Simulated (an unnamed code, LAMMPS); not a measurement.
**What do other settings change for glassy 29TiO2-71Al2O3 (mol %) (137 atoms)?**

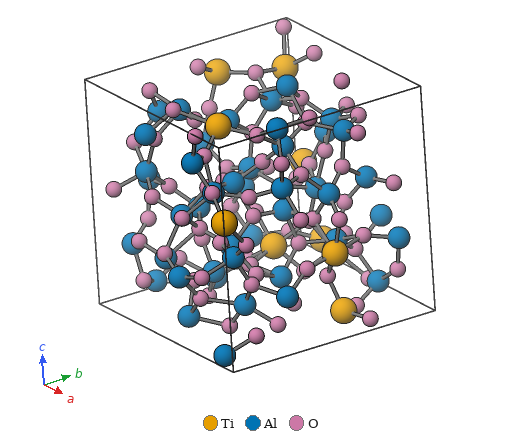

The cell (titanium orange, aluminium blue, oxygen pink). Bonds to atoms that aren't drawn are left out. Some periodic images of atoms are drawn too.

Density of this cell: 3.38 g/cm³. The cell holds 137 atoms: 9 Ti, 44 Al and 84 O. Its edges and angles: a = 11.331 Å, b = 11.331 Å, c = 11.331 Å, α = 90.0°, β = 90.0°, γ = 90.0°. 137 atoms (9 Ti, 44 Al, 84 O) placed at random at 3.12 g/cm³, melted at 4000 K for 10 ps at fixed volume with the Morse and Coulomb pair potential with partial charges (Pedone, Malavasi, Menziani, Cormack and Segre, J. Phys. Chem. B 110, 11780 (2006)). Quenched from 4000 K to 300 K at 100 K/ps and fixed volume, held 10 ps at zero pressure.

Geometry: as built.

Reference run: Kohn-Sham DFT, PBE, PAW (set soft_2), plane waves (unnamed code), cutoff 420 eV, Γ point, fixed occupations.

```
r.m.s. force component                           : 1.056 eV/Å
pressure                                         : 10.85 GPa
gap (highest filled to lowest empty level) : 2.22 eV
SCF cycles                                       : 11
time                                             : 46 s on 8 threads of Arm Neoverse N1, shared host
```

**Question.** The same geometry is run again with each of these changes. How far do the results move, and how long does each run take?
- k-mesh 2×2×2
- functional HSE06
- r2SCAN+rVV10 (500 eV)
- functional LDA
- support functions low
- cutoff 350 eV
- functional BLYP
- cutoff 500 eV

Each row is set against the plane-wave reference (Kohn-Sham DFT, PBE, PAW (set soft_2), plane waves; r.m.s. force component 1.06 eV/Å). Energies are set beside the reference only for runs with its functional, potentials and electron count. The program adds a Pulay correction for the finite basis to its stress, so pressure follows the cutoff otherwise than in a code without one. Times are for 8 threads of Arm Neoverse N1, shared host. The reference's time includes ELF and grids, which some other runs skip.

| run | Δ force, r.m.s. (meV/Å) | share of r.m.s. force (%) | Δ energy (meV/atom) | Δ pressure (GPa) | Δ gap (eV) | cycles | time | host memory (GiB) |
| --- | --- | --- | --- | --- | --- | --- | --- | --- |
| reference | - | - | - | - | - | 11 | 46 s | 2.2 |
| k-mesh 2×2×2 | 3.87 | 0.367 | -0.679 | 0.0081 | -0.0019 | 11 | 8 min | 12 |
| functional HSE06 | 119 | 11.2 | - | -6.25 | 1.73 | 24 | 11 min | 6.3 |
| r2SCAN+rVV10 (500 eV) | 70.9 | 6.71 | - | -6.34 | 0.363 | 12 | 2.8 min | 5.6 |
| functional LDA | 118 | 11.2 | - | -10.1 | -0.0537 | 12 | 35 s | 2.1 |
| support functions low | 1.11 | 0.105 | -4.80 | -0.0076 | -5.0e-4 | 16 | 3.9 min | 4.8 |
| cutoff 350 eV | 11.9 | 1.12 | 55.1 | -0.154 | -0.0052 | 12 | 29 s | 1.8 |
| functional BLYP | 69.4 | 6.58 | - | 3.03 | -0.053 | 12 | 37 s | 2.3 |
| cutoff 500 eV | 0.746 | 0.0706 | -3.23 | 0.0083 | 1.0e-4 | 11 | 45 s | 2.9 |

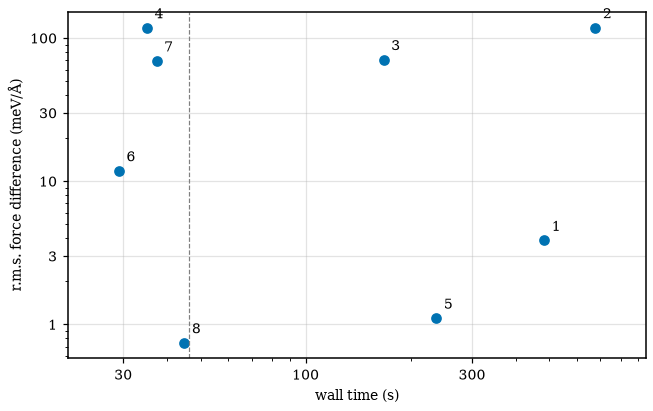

Force difference from the reference against wall time; the dashed line marks the reference's time. Points: 1 k-mesh 2×2×2; 2 functional HSE06; 3 r2SCAN+rVV10 (500 eV); 4 functional LDA; 5 support functions low; 6 cutoff 350 eV; 7 functional BLYP; 8 cutoff 500 eV.

Among the changes of functional, dispersion, potentials or spin set against this reference, functional HSE06 moves the forces most, by 119 meV/Å r.m.s. (11 %). Among numerical settings the force difference runs from 0.75 meV/Å (cutoff 500 eV) to 12 meV/Å (cutoff 350 eV). At 137 atoms the run with support functions low takes roughly 5.1 times the time of plane waves (whose run also made extra analyses, so the like-for-like ratio is larger), in 16 SCF cycles against 11. Differences between support functions and plane waves include what basis error the plane-wave run still has. The gap changes by +1.73 eV with HSE06. 

[Logs are printed without paths, hosts, clocks, repeated set-up lines and the standing remarks that a program may print on its own settings, such as how far it seeks lower states.]

[Hosts, paths, dates, database ids (printed as entryN), source tags and the programs' standing remarks are cut or masked in the printed files.]
